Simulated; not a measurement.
**Ag: energy and stress against strain**

Aim: for Ag, see how energy and stress answer to the strain pattern (1, 0, 0, 0, 0, 0).

Method: DFT r2SCAN, scalar-relativistic, plane waves, PAW.

### Step 1. The structure to begin with

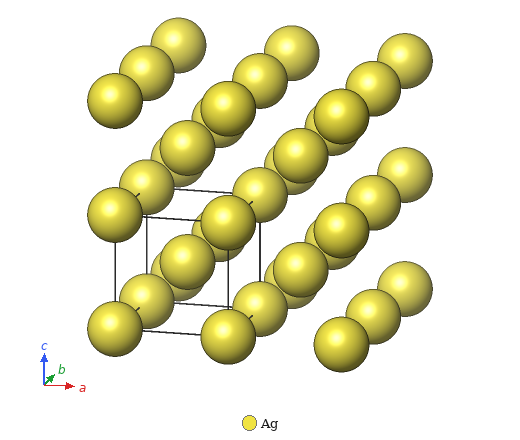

Start, viewed slightly off an axis; silver yellow. 2×2×2 cells are drawn. Atoms on the faces are drawn again on the opposite ones. The cell drawn here is the conventional one.

Structure file:

```xyz
1
Lattice="-1.6557 1.6557 1.6557 1.6557 -1.6557 1.6557 1.6557 1.6557 -1.6557" Properties=species:S:1:pos:R:3 pbc="T T T"
Ag    0.0000    0.0000    0.0000
```

Source of the structure: the Materials Project (structure only).

### Step 2. Quick check of gap, pressure and forces

input.yaml

```yaml
crystal:
  lattice:
    - [-1.655654, 1.655654, 1.655654]
    - [1.655654, -1.655654, 1.655654]
    - [1.655654, 1.655654, -1.655654]
  atoms:
    - { symbol: Ag, position: [0.0, 0.0, 0.0] }
basis:
  ecutwfc: 650.0
kpoints:
  mp_grid: { grid: [8, 8, 8] }
hamiltonian:
  xc: r2scan
scf:
  occupations: { method: gaussian, width: 0.1 }
output:
  forces: true
  stress: true
  eigenvalues: true
```

Run with:

```sh
$ dft run input.yaml --threads 1 --pin off --max-ram 2560MiB --backend cpu --events-out ev --progress --plain --runs-dir out
```

What it wrote (excerpt; [...] marks lines left out):

```text
Warning: RAYON_NUM_THREADS=1 ignored (pool sized by the plan → 1); use --threads N
[...]
Pseudopotentials: kind: paw
Pseudopotential: Ag, paw, valence charge 19, recommended cutoff 500 eV (meta_gga), Ag.paw
Functional definition: r2SCAN
[...]
Crystal: 1 atoms, lattice volume = 18.154 Å³
Basis set: ecut = 650 eV, 675 PW (Γ), exchange–correlation on 96×96×96 points (64 copies of the dense FFT grid, shifted against one another)
Bands: 14, of which v1, the nominal top of the filled ones, is band 10 counted from 1 (9 counted from 0)
Symmetry: 48 space group operations
Space group: Im-3m (ITA 229), of the structure as read, at distance tolerance 2.6e-5 Å
k-points: 29 of 512
[...]
SCF converged after 6 iterations
Free energy (F): -7603.856230 eV
[...]
E sigma→0 (E₀):  -7603.852129 eV
Entropy (-TS):   -0.008202 eV (-8.202 meV/atom)
Fermi energy:    16.173067 eV
[...]
--- Forces (eV/Å), atoms counted from 1 ---
  atom   1  Ag    -0.00000000     0.00000000    -0.00000000
[...]
--- Stress (GPa, compression-positive) ---
       -3.444181       0.000000      -0.000000
        0.000000      -3.444181       0.000000
       -0.000000      -0.000000      -3.444181
  P = ⅓ Tr σ = -3.4442 GPa (-34.442 kbar)
--- Band table (eV; the first three rows and the last of 29) ---
  k-point 0: bands = ["-78.5350", "-41.0778", "-41.0778", "-41.0778", "8.5083", "10.9382", "10.9382", "10.9382", "12.1540", "12.1540", "34.1704", "34.1704", "34.1704", "39.9405"]
[...]
```

Run time: 2.5 s. Hardware: 1 thread of AMD EPYC (Zen 3), shared host; peak memory 0.35 GiB.

No relaxation comes first: the listed cell is the starting point.

### Step 3. Zero of the scan

input.yaml: that of step 2 with these lines changed.

```diff
@@ -10,3 +10,3 @@
 kpoints:
-  mp_grid: { grid: [8, 8, 8] }
+  mp_grid: { grid: [20, 20, 20] }
 hamiltonian:
@@ -14,3 +14,3 @@
 scf:
-  occupations: { method: gaussian, width: 0.1 }
+  occupations: { method: gaussian, width: 0.15 }
 output:
@@ -19 +19,5 @@
   eigenvalues: true
+  write_density: true
+  write_potential: true
+  elf: true
+  volumetric_format: npy
```

Run with:

```sh
$ dft run input.yaml --threads 1 --pin off --max-ram 2560MiB --backend cpu --events-out ev --progress --plain --runs-dir out
```

What it wrote:

```text
Warning: RAYON_NUM_THREADS=1 ignored (pool sized by the plan → 1); use --threads N
Engine: dft, x86_64-unknown-linux-gnu
Pseudopotentials: kind: paw
Pseudopotential: Ag, paw, valence charge 19, recommended cutoff 500 eV (meta_gga), Ag.paw
Functional definition: r2SCAN
  parameter k0 = 0.174
  parameter k1 = 0.065
  parameter a1 = 4.9479
  exchange = r2scan_x(k0 = k0, k1 = k1, a1 = a1)
  correlation = r2scan_c
Crystal: 1 atoms, lattice volume = 18.154 Å³
Basis set: ecut = 650 eV, 675 PW (Γ), exchange–correlation on 96×96×96 points (64 copies of the dense FFT grid, shifted against one another)
Bands: 14, of which v1, the nominal top of the filled ones, is band 10 counted from 1 (9 counted from 0)
Symmetry: 48 space group operations
Space group: Im-3m (ITA 229), of the structure as read, at distance tolerance 2.6e-5 Å
k-points: 256 of 8000
Non-local potential: Ag, projectors of the file, l = 0: 3, l = 1: 2, l = 2: 2, l = 3: 1
PAW form: soft (Blöchl's): semilocal exchange-correlation on the pseudo side does not see the compensation charge
PAW frozen core: Ag, regenerated for the run's functional (the file was generated under x = pbe(κ = 0.804, μ = 0.2195149727645171), c = pbe(β = 0.06672455060314922))
PAW one-centre angular grid: Ag, 590 points (default); XC on 160 Gauss nodes
Initial density: superposition of atomic densities (neutral atoms: chi_scale 0, normalization atom), corrected by the library's trained network
Initial wavefunctions: pseudopotential atomic-orbital guess
Functional: x = r2scan, c = r2scan; τ floored in thin density (d = 2e-4 eV/Å³)
SCF iter   1: F=—  HF=-7603.908829 eV  |F-HF|=—  |Δ(HF+E_count)|=         —  Δρ=1.11e-2  dr2=2.11e-2  dr2_τ=7.60e-4  ethr=1.77e-3  ⟨swp⟩=4.6  Hψ=17983  notcnv=0
preconditioner: auto → Kerker (q_TF=auto, 2.749 Å⁻¹)  [metal: Δε(μ)=0.057 eV  Ē_g=16.633 eV  σ=0.150 eV  W_gap=0.21  n_scr=12 (ndim 8)  ℏωp=28.9 eV  f_vac=0.000  D(μ)=0.35/eV (n_scr^D=0)]
SCF iter   2: F=—  HF=-7603.904075 eV  |F-HF|=—  |Δ(HF+E_count)|=   4.75e-3  Δρ=5.50e-3  dr2=3.81e-3  dr2_τ=4.73e-4  ethr=1.11e-4  ⟨swp⟩=1.0  Hψ=5632  notcnv=0
SCF iter   3: F=—  HF=-7603.904236 eV  |F-HF|=—  |Δ(HF+E_count)|=   1.61e-4  Δρ=1.96e-3  dr2=6.34e-4  dr2_τ=1.87e-5  ethr=2.01e-5  ⟨swp⟩=1.0  Hψ=3476  notcnv=0
SCF iter   4: F=—  HF=-7603.904295 eV  |F-HF|=—  |Δ(HF+E_count)|=   5.85e-5  Δρ=4.96e-4  dr2=1.93e-5  dr2_τ=3.16e-6  ethr=3.34e-6  ⟨swp⟩=2.2  Hψ=4651  notcnv=0
SCF iter   5: F=—  HF=-7603.904327 eV  |F-HF|=—  |Δ(HF+E_count)|=   3.20e-5  Δρ=8.92e-5  dr2=9.86e-7  dr2_τ=1.03e-7  ethr=1.01e-7  ⟨swp⟩=2.0  Hψ=5867  notcnv=0
SCF iter   6: F=-7603.904330 eV  HF=-7603.904330 eV  |F-HF|=4.06e-8  |Δ(HF+E_count)|=   2.81e-6  Δρ=1.88e-5  dr2=4.51e-8  dr2_τ=1.55e-9  ethr=5.26e-10  ⟨swp⟩=10.4  Hψ=24373  notcnv=0
SCF 1 converged in 6 iterations: F = -7603.904330 eV  dr2 = 4.51e-8
SCF converged after 6 iterations
Free energy (F): -7603.904330 eV
Harris-Foulkes:  -7603.904330 eV  (|F-HF|=4.06e-8)
Internal energy: -7603.900152 eV  (E = F + TS)
E sigma→0 (E₀):  -7603.902241 eV
Entropy (-TS):   -0.004177 eV (-4.177 meV/atom)
Fermi energy:    16.025134 eV
--- Per-component energies (eV) ---
  E_band       = -276.944661
  E_kinetic    = 527.661203
  E_local      = -2295.646862  (includes V_loc(G=0)·N_el)
  E_nonlocal   = 81.405854
  E_hartree    = 1040.341521
  E_xc         = -178.081323
  E_vxc        = -262.373770  (∫ρ·V_xc dr)
  E_paw        = -3922.537585  (= ΣΔE_a)
  E_vpaw       = -427.577304  (= ΣTr[D̂ρ^β])
  E_aug_tail   = -0.000008  (compensation charges beyond the density's cutoff)
  E_vtau       = 18.913240  (kinetic-family band-sum trace: ∫τ·v_τ [+ j·A + Jᵃ·Aᵃ] dr)
  E_ewald      = -2856.533643
  E_core_change = -0.509311  (= ΣΔE_core)
  E_smearing   = -0.004177  (= −TS)
  E_closure    = 0.000000  (closes the sum)
  Σ components = -7603.904330   (vs F -7603.904330, Δ=0.00e0)
--- Forces (eV/Å), atoms counted from 1 ---
  atom   1  Ag     0.00000000     0.00000000     0.00000000
  max |Σ_I F_I| component: 5.75e-32 eV/Å
--- Stress (GPa, compression-positive) ---
       -3.570149      -0.000000      -0.000000
        0.000000      -3.570149       0.000000
        0.000000      -0.000000      -3.570149
  P = ⅓ Tr σ = -3.5701 GPa (-35.701 kbar)
--- Band table (eV; the first three rows and the last of 256) ---
  k-point 0: bands = ["-78.5290", "-41.0717", "-41.0717", "-41.0717", "8.5127", "10.9413", "10.9413", "10.9413", "12.1593", "12.1593", "34.1723", "34.1723", "34.1723", "39.9356"]
  k-point 1: bands = ["-78.5286", "-41.0751", "-41.0729", "-41.0717", "8.5944", "10.9227", "10.9450", "10.9855", "12.1388", "12.1606", "33.9528", "34.1470", "34.2205", "38.7678"]
  k-point 2: bands = ["-78.5276", "-41.0849", "-41.0765", "-41.0715", "8.8319", "10.8691", "10.9579", "11.1154", "12.0862", "12.1646", "33.1944", "33.9795", "34.3579", "37.6561"]
  k-point 255: bands = ["-78.5025", "-41.1773", "-41.1773", "-41.1773", "9.6402", "9.6402", "12.8664", "12.8664", "12.8664", "23.0452", "23.0452", "23.0452", "28.4094", "29.3380"]
```

Wall time 16 s (1 thread of AMD EPYC (Zen 3), shared host); peak memory 0.45 GiB.

Axes a, b and c in the maps are those of this run's conventional cell (a, b, c = 3.311, 3.311, 3.311 Å).

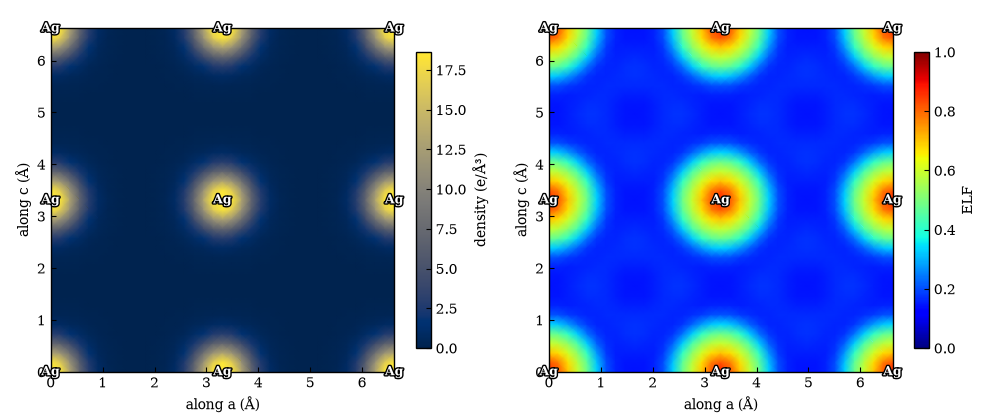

Density (left) and ELF (right) in a lattice plane of the grid's cell (edges 3.31 and 3.31 Å, at 0.000 of the third edge), which holds Ag. Only atoms in the plane are labelled; the density scale stops at 18.63 e/Å³. Both are smooth fields of the valence electrons: close to the nuclei they are not physical.

Reference values: F = -7603.9043 eV; pressure -3.57 GPa; largest force 0.000 eV/Å; gap on the mesh none (metal).

### Step 4. Changed: occupations.method cold

input.yaml: that of step 3 with these lines changed.

```diff
@@ -14,10 +14,6 @@
 scf:
-  occupations: { method: gaussian, width: 0.15 }
+  occupations: { method: cold, width: 0.15 }
 output:
   forces: true
+  eigenvalues: true
   stress: true
-  eigenvalues: true
-  write_density: true
-  write_potential: true
-  elf: true
-  volumetric_format: npy
```

Run with:

```sh
$ dft run input.yaml --threads 1 --pin off --max-ram 2560MiB --backend cpu --events-out ev --progress --plain --runs-dir out
```

What it wrote (excerpt; [...] marks lines left out):

```text
Warning: RAYON_NUM_THREADS=1 ignored (pool sized by the plan → 1); use --threads N
[...]
Pseudopotentials: kind: paw
Pseudopotential: Ag, paw, valence charge 19, recommended cutoff 500 eV (meta_gga), Ag.paw
Functional definition: r2SCAN
[...]
Crystal: 1 atoms, lattice volume = 18.154 Å³
Basis set: ecut = 650 eV, 675 PW (Γ), exchange–correlation on 96×96×96 points (64 copies of the dense FFT grid, shifted against one another)
[...]
--- Forces (eV/Å), atoms counted from 1 ---
  atom   1  Ag    -0.00000000     0.00000000     0.00000000
[...]
--- Stress (GPa, compression-positive) ---
       -3.535777      -0.000000      -0.000000
        0.000000      -3.535777      -0.000000
       -0.000000       0.000000      -3.535777
  P = ⅓ Tr σ = -3.5358 GPa (-35.358 kbar)
--- Band table (eV; the first three rows and the last of 256) ---
  k-point 0: bands = ["-78.5268", "-41.0696", "-41.0696", "-41.0696", "8.5133", "10.9428", "10.9428", "10.9428", "12.1608", "12.1608", "34.1725", "34.1725", "34.1725", "39.9356"]
[...]
```

It took 13 s on 1 thread of AMD EPYC (Zen 3), shared host; peak memory 0.46 GiB.

| run | ending | energy change | pressure (GPa) | gap (eV) | force (eV/Å) | cycles | time |
| --- | --- | --- | --- | --- | --- | --- | --- |
| step 3 | converged | 0 | -3.6 | 0.00 | 0.00 | 6 | 16 s |
| variant | converged | +0.2 meV/atom (σ→0) | -3.5 | 0.00 | 0.00 | 6 | 13 s |

Changing the smearing leaves the energy as it was (+0.2 meV/atom).

### Step 5. Next: energy and stress against strain

The cell is strained by ε times the Voigt pattern (1, 0, 0, 0, 0, 0) (xx, yy, zz, yz, xz, xy; engineering shear), with fractional coordinates fixed (clamped ions). The stress on the pattern is the sum of the stress components weighted by it, tension positive.

### Step 6. At ε = -0.0200

input.yaml

```yaml
crystal:
  lattice:
    - [-1.62254092, 1.655654, 1.655654]
    - [1.62254092, -1.655654, 1.655654]
    - [1.62254092, 1.655654, -1.655654]
  atoms:
    - { symbol: Ag, position: [0.0, 0.0, 0.0] }
basis:
  ecutwfc: 650.0
kpoints:
  mp_grid: { grid: [20, 20, 20] }
hamiltonian:
  xc: r2scan
scf:
  occupations: { method: gaussian, width: 0.15 }
output:
  forces: true
  stress: true
  eigenvalues: true
```

Run with:

```sh
$ dft run input.yaml --threads 1 --pin off --max-ram 2560MiB --backend cpu --events-out ev --progress --plain --runs-dir out
```

What it wrote (excerpt; [...] marks lines left out):

```text
Warning: RAYON_NUM_THREADS=1 ignored (pool sized by the plan → 1); use --threads N
[...]
Pseudopotentials: kind: paw
Pseudopotential: Ag, paw, valence charge 19, recommended cutoff 500 eV (meta_gga), Ag.paw
Functional definition: r2SCAN
[...]
Crystal: 1 atoms, lattice volume = 17.791 Å³
Basis set: ecut = 650 eV, 659 PW (Γ), exchange–correlation on 96×96×96 points (64 copies of the dense FFT grid, shifted against one another)
[...]
--- Forces (eV/Å), atoms counted from 1 ---
  atom   1  Ag     0.00000000    -0.00000000    -0.00000000
[...]
--- Stress (GPa, compression-positive) ---
       -2.226334       0.000000      -0.000000
        0.000000      -1.721743       0.000000
        0.000000       0.000000      -1.721743
  P = ⅓ Tr σ = -1.8899 GPa (-18.899 kbar)
--- Band table (eV; the first three rows and the last of 641) ---
  k-point 0: bands = ["-78.1479", "-40.6852", "-40.6837", "-40.6837", "8.7971", "11.2444", "11.3327", "11.3327", "12.5094", "12.6093", "34.5599", "34.5599", "34.9252", "40.5806"]
[...]
```

It took 31 s on 1 thread of AMD EPYC (Zen 3), shared host; peak memory 0.59 GiB.

### Step 7. Changed: xc rpbe, dispersion d3bjatm

input.yaml: that of step 6 with these lines changed.

```diff
@@ -12,3 +12,4 @@
 hamiltonian:
-  xc: r2scan
+  xc: rpbe
+  dispersion: d3bjatm
 scf:
@@ -17,3 +18,3 @@
   forces: true
+  eigenvalues: true
   stress: true
-  eigenvalues: true
```

Run with:

```sh
$ dft run input.yaml --threads 1 --pin off --max-ram 2560MiB --backend cpu --events-out ev --progress --plain --runs-dir out
```

What it wrote (excerpt; [...] marks lines left out):

```text
Warning: RAYON_NUM_THREADS=1 ignored (pool sized by the plan → 1); use --threads N
[...]
Pseudopotentials: kind: paw
Pseudopotential: Ag, paw, valence charge 19, recommended cutoff 420 eV (normal), Ag.paw
Functional definition: RPBE
[...]
Crystal: 1 atoms, lattice volume = 17.791 Å³
Basis set: ecut = 650 eV, 659 PW (Γ), exchange–correlation on 48×48×48 points (8 copies of the dense FFT grid, shifted against one another)
[...]
--- Forces (eV/Å), atoms counted from 1 ---
  atom   1  Ag     0.00000000     0.00000000     0.00000000
[...]
--- Stress (GPa, compression-positive) ---
      -27.140383       0.000000       0.000000
        0.000000     -26.579496       0.000000
        0.000000       0.000000     -26.579496
  P = ⅓ Tr σ = -26.7665 GPa (-267.665 kbar)
--- Band table (eV; the first three rows and the last of 641) ---
  k-point 0: bands = ["-75.3167", "-38.7217", "-38.7200", "-38.7200", "9.1290", "11.7409", "11.8281", "11.8281", "12.9853", "13.0848", "34.1189", "34.1189", "34.4692", "39.9521"]
[...]
```

Wall time 18 s (1 thread of AMD EPYC (Zen 3), shared host); peak memory 0.54 GiB.

| run | ending | energy change | pressure (GPa) | gap (eV) | force (eV/Å) | cycles | time |
| --- | --- | --- | --- | --- | --- | --- | --- |
| step 6 | converged | - | -1.9 | 0.00 | 0.00 | 6 | 31 s |
| variant | converged | not comparable | -26.8 | 0.00 | 0.00 | 6 | 18 s |

Total energies don't compare across a change of functional; the pressure goes from -1.9 to -26.8 GPa. The dispersion term changed too. Cost: 18 s against 31 s.

(Part 1 of 3 ends here.)
